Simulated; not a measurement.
# CH4AlFS: one molecule under many settings, part 2 of 2

Gaussian basis; the settings change from run to run.

## (9) CCSD(T)/6-31++G**

Set apart from the defaults: multiplicity 3.

in.yaml reads:

```yaml
crystal:
  periodic: [false, false, false]
  atoms:
    - {symbol: C, position_ang: [-0.688456, 1.158512, -0.202888]}
    - {symbol: S, position_ang: [-1.138168, -0.498178, 0.415321]}
    - {symbol: Al, position_ang: [0.785445, -1.464629, 0.261975]}
    - {symbol: F, position_ang: [0.905840, -3.040806, 0.722624]}
    - {symbol: H, position_ang: [0.365838, 1.223393, -0.475160]}
    - {symbol: H, position_ang: [-1.294456, 1.378821, -1.080251]}
    - {symbol: H, position_ang: [-0.898406, 1.889898, 0.575899]}
    - {symbol: H, position_ang: [2.054563, -0.704010, -0.273319]}
basis:
  gaussian: {orbitals: "6-31++G**"}
magnetization: {spin_polarized: true, initial_magnetization: 2}
hamiltonian: {xc: {name: HF}}
correlation: {method: ccsd_t}
```

Command:

```
$ dft run in.yaml --threads 2 --pin off --events-out ev --progress --plain --max-ram 31744MiB --backend cpu
```

Log:

```text
Functional definition: HF
  name "HF"
  cite "Fock, Z. Phys. 61, 126 (1930) doi:10.1007/BF01340294"
  parent pbe
  exchange = exact_x
  correlation = 0
924 factors; integrals over basis functions are off by at most 8.1e-4 eV
mean field evaluation 1: about -21192.9784 eV, gradient 2.7e1 eV
mean field evaluation 2: about -21193.0582 eV, gradient 2.8e1 eV
mean field evaluation 4: about -21196.7963 eV, gradient 2.9e0 eV
mean field evaluation 8: about -21196.9704 eV, gradient 3.6e-1 eV
mean field evaluation 16: about -21196.9934 eV, gradient 1.5e-1 eV
mean field evaluation 32: about -21197.0155 eV, gradient 3.7e-2 eV
mean field evaluation 64: about -21197.0005 eV, gradient 1.2e-1 eV
mean field evaluation 96: about -21197.0161 eV, gradient 4.5e-2 eV
mean field evaluation 128: about -21197.0364 eV, gradient 2.2e-6 eV
mean field evaluation 160: about -21197.7645 eV, gradient 1.6e-1 eV
mean field evaluation 192: about -21197.2692 eV, gradient 1.4e0 eV
mean field evaluation 224: about -21197.7508 eV, gradient 6.3e-1 eV
mean field evaluation 256: about -21195.1819 eV, gradient 2.1e0 eV
mean field evaluation 288: about -21195.7884 eV, gradient 3.2e-1 eV
mean field evaluation 320: about -21195.9624 eV, gradient 7.9e-1 eV
mean field evaluation 352: about -21195.5376 eV, gradient 2.9e0 eV
mean field evaluation 384: about -21195.8617 eV, gradient 1.9e0 eV
mean field evaluation 416: about -21197.0360 eV, gradient 7.2e-2 eV
mean field evaluation 448: about -21192.8708 eV, gradient 5.7e0 eV
mean field evaluation 480: about -21195.5554 eV, gradient 1.6e-1 eV
mean field evaluation 512: about -21196.3976 eV, gradient 1.6e-3 eV
mean field evaluation 544: about -21195.2094 eV, gradient 3.2e0 eV
mean field evaluation 576: about -21194.3997 eV, gradient 2.4e0 eV
mean field evaluation 608: about -21197.7679 eV, gradient 5.7e-2 eV
mean field evaluation 640: about -21197.0362 eV, gradient 1.5e-2 eV
mean field evaluation 672: about -21196.3976 eV, gradient 1.8e-3 eV
mean field evaluation 704: about -21195.8123 eV, gradient 9.7e-1 eV
mean field evaluation 736: about -21195.5852 eV, gradient 6.5e-1 eV
mean field evaluation 768: about -21195.9541 eV, gradient 1.9e0 eV
mean field evaluation 800: about -21192.8388 eV, gradient 1.2e1 eV
mean field -21197.76799977 eV, -779.0036056285 hartree, gradient 8.6e-6 eV, S^2 2.038432; 17 other end points of the search recorded, 0 dependent functions left out
determinant -21197.76799977 eV, -779.0036056285 hartree, with singles and doubles -21212.27410048 eV, -779.5366949970 hartree
determinant -21197.03638131 eV, -778.9767191459 hartree, with singles and doubles -21211.74715476 eV, -779.5173300989 hartree
determinant -21196.39756273 eV, -778.9532429962 hartree, with singles and doubles -21211.13451099 eV, -779.4948158554 hartree
determinant -21195.84333621 eV, -778.9328755471 hartree, with singles and doubles -21210.64847901 eV, -779.4769545097 hartree
determinant -21195.55600044 eV, -778.9223161522 hartree, with singles and doubles -21209.99462712 eV, -779.4529258960 hartree
determinant -21195.47134194 eV, -778.9192050097 hartree, with singles and doubles -21210.46536498 eV, -779.4702251933 hartree
determinant -21197.76799977 eV, -779.0036056285 hartree, with singles and doubles -21212.27145794 eV, -779.5365978851 hartree
determinant -21197.03638131 eV, -778.9767191459 hartree, with singles and doubles -21211.74834209 eV, -779.5173737322 hartree
12 core orbitals not correlated: weight in the atoms' cores, before any rotation towards them, 1.000 or more for the frozen orbitals, at most 0.000 for the correlated occupied ones
reference -21197.76799977 eV, -779.0036056285 hartree; 13, 11 occupied and 83, 85 virtual orbitals, 924 factors
second order -13.33155463 eV of doubles, -0.00000000 eV of singles
cycle   1  -14.50345847 eV  change   -3.1e-7 eV  update   4.5e-6
perturbative correction -0.38035528 eV, -0.0139777987 hartree
Total energy: -21212.65181353 eV, -779.5505756954 hartree
```

Wall time 2 min (2 threads, shared host); peak memory 0.99 GiB.

⟨S²⟩ 2.038, T1 0.016.

## (10) B3LYP/def2-SVPD

This run has a grid of angular degree 23, finite nuclei, D3(BJ) dispersion.

in.yaml: that of step 9 with these lines changed.

```diff
@@ -12,5 +12,4 @@
 basis:
-  gaussian: {orbitals: "6-31++G**"}
-magnetization: {spin_polarized: true, initial_magnetization: 2}
-hamiltonian: {xc: {name: HF}}
-correlation: {method: ccsd_t}
+  gaussian: {orbitals: def2-SVPD, final_grid: {core_spheres: 8, valence_spheres: 7, degree: 23}, nuclear_model: gaussian}
+hamiltonian: {xc: {name: B3LYP}, dispersion: d3bj}
+output: {forces: true}
```

Launched as before.

Log:

```text
Functional definition: B3LYP
  name "B3LYP"
  cite "Stephens, Devlin, Chabalowski & Frisch, J. Phys. Chem. 98, 11623 (1994) doi:10.1021/j100096a001"
  cite "Becke, Phys. Rev. A 38, 3098 (1988) doi:10.1103/PhysRevA.38.3098"
  cite "Lee, Yang & Parr, Phys. Rev. B 37, 785 (1988) doi:10.1103/PhysRevB.37.785"
  cite "Vosko, Wilk & Nusair, Can. J. Phys. 58, 1200 (1980) doi:10.1139/p80-159"
  parameter a0 = 0.2
  parameter ax = 0.72
  parameter ac = 0.81
  exchange = (1 - a0 - ax)*slater_x + ax*b88_x + a0*exact_x
  correlation = (1 - ac)*vwn_rpa_c + ac*lyp_c
1123 factors; their error is unknown
mean field evaluation 1: about -21241.7625 eV, gradient 5.3e1 eV
mean field evaluation 2: about -21233.6323 eV, gradient 8.6e1 eV
mean field evaluation 4: about -21247.3489 eV, gradient 3.5e0 eV
mean field evaluation 8: about -21247.3811 eV, gradient 5.0e-2 eV
mean field evaluation 16: about -21247.4918 eV, gradient 4.4e-5 eV
mean field -21247.49175732 eV, -780.8309200143 hartree, gradient 4.4e-5 eV, S^2 0.000000; 0 other end points of the search recorded, 0 dependent functions left out
the calculation of the forces begins
reference -21247.49202604 eV, -780.8309298897 hartree; 24, 24 occupied and 102, 102 virtual orbitals, 1123 factors
Total energy: -21247.77802588 eV, -780.8414401900 hartree
Atom 0 at    -0.688456     1.158512    -0.202888 Å, force     0.016243     0.131845    -0.045769 eV/Å
Atom 1 at    -1.138168    -0.498178     0.415321 Å, force    -0.321206    -0.303930     0.170156 eV/Å
Atom 2 at     0.785445    -1.464629     0.261975 Å, force     0.224992     0.823309    -0.308697 eV/Å
Atom 3 at     0.905840    -3.040806     0.722624 Å, force     0.067559    -0.968871     0.284618 eV/Å
Atom 4 at     0.365838     1.223393    -0.475160 Å, force     0.230081     0.058819    -0.072960 eV/Å
Atom 5 at    -1.294456     1.378821    -1.080251 Å, force    -0.133744     0.082058    -0.222035 eV/Å
Atom 6 at    -0.898406     1.889898     0.575899 Å, force    -0.038956     0.204433     0.175365 eV/Å
Atom 7 at     2.054563    -0.704010    -0.273319 Å, force    -0.044969    -0.027663     0.019323 eV/Å
Dipole moment:     0.088302     0.532746    -0.185721 e Å
```

Wall time 1.7 s (2 threads, shared host).

Largest force 1.012 eV/Å, dipole 2.74 D.

## (11) All runs side by side

```csv
level,charge,multiplicity,geometry,functions,energy (eV),time
rPW86-PBE/cc-pVTZ-DK,-1,2,scaled,184,-21322.528,31 s
B97M-V/def2-mTZVPP,-1,2,relaxed,112,-21250.227,11 s
CAM-B3LYP/cc-pVTZ-DK,0,1,relaxed,184,-21300.387,4.4 s
B3LYP5/aug-pcseg-2,0,1,scaled,284,-21247.002,8 s
revPBE0/STO-3G,0,1,shaken,32,-20997.980,1.2 s
PBE0/def2-TZVPD,0,3,shaken,202,-21237.970,24 s
HF/aug-cc-pVTZ,-1,2,"relaxed, point charge",284,-21210.099,16 s
CCSD(T)/6-31++G**,0,3,relaxed,108,-21212.652,2 min
B3LYP/def2-SVPD,0,1,relaxed,126,-21247.778,1.7 s
```

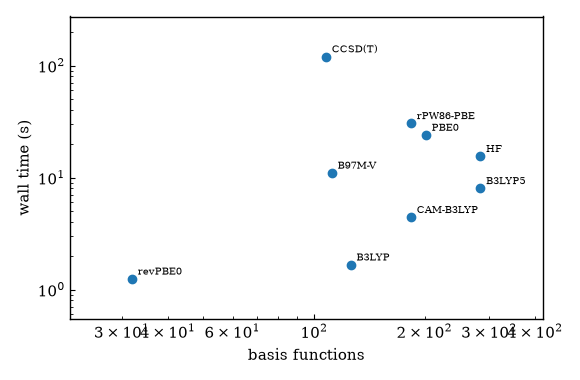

Wall time against the number of basis functions (shared host).

## (12) What came out

The summary covers parts 1 to 2.

| quantity | value |
| --- | --- |
| runs | 9 |
| quickest | revPBE0/STO-3G, 1.2 s |
| slowest | CCSD(T)/6-31++G**, 2 min |
| spread of total energies, same state and geometry | 52.6 eV |
| dipole, same state and geometry | 2.58 to 2.74 D |

In words: CCSD(T)/6-31++G** took 96 times as long as revPBE0/STO-3G. The jobs differ in tasks and options as well as level. Total energies at one charge and spin differ by 53 eV between levels, so only differences within one level mean anything. Some of these runs are scalar-relativistic and others not, which shifts the totals of all-electron atoms past neon by eV; core potentials, where a basis has them, take the core out of the total altogether. At the PBE0-D4/def2-TZVP geometry and in the same state, runs without warnings or point charges leave forces up to 1.01 eV/Å (B3LYP/def2-SVPD), against 4.6 eV/Å where the atoms were moved.
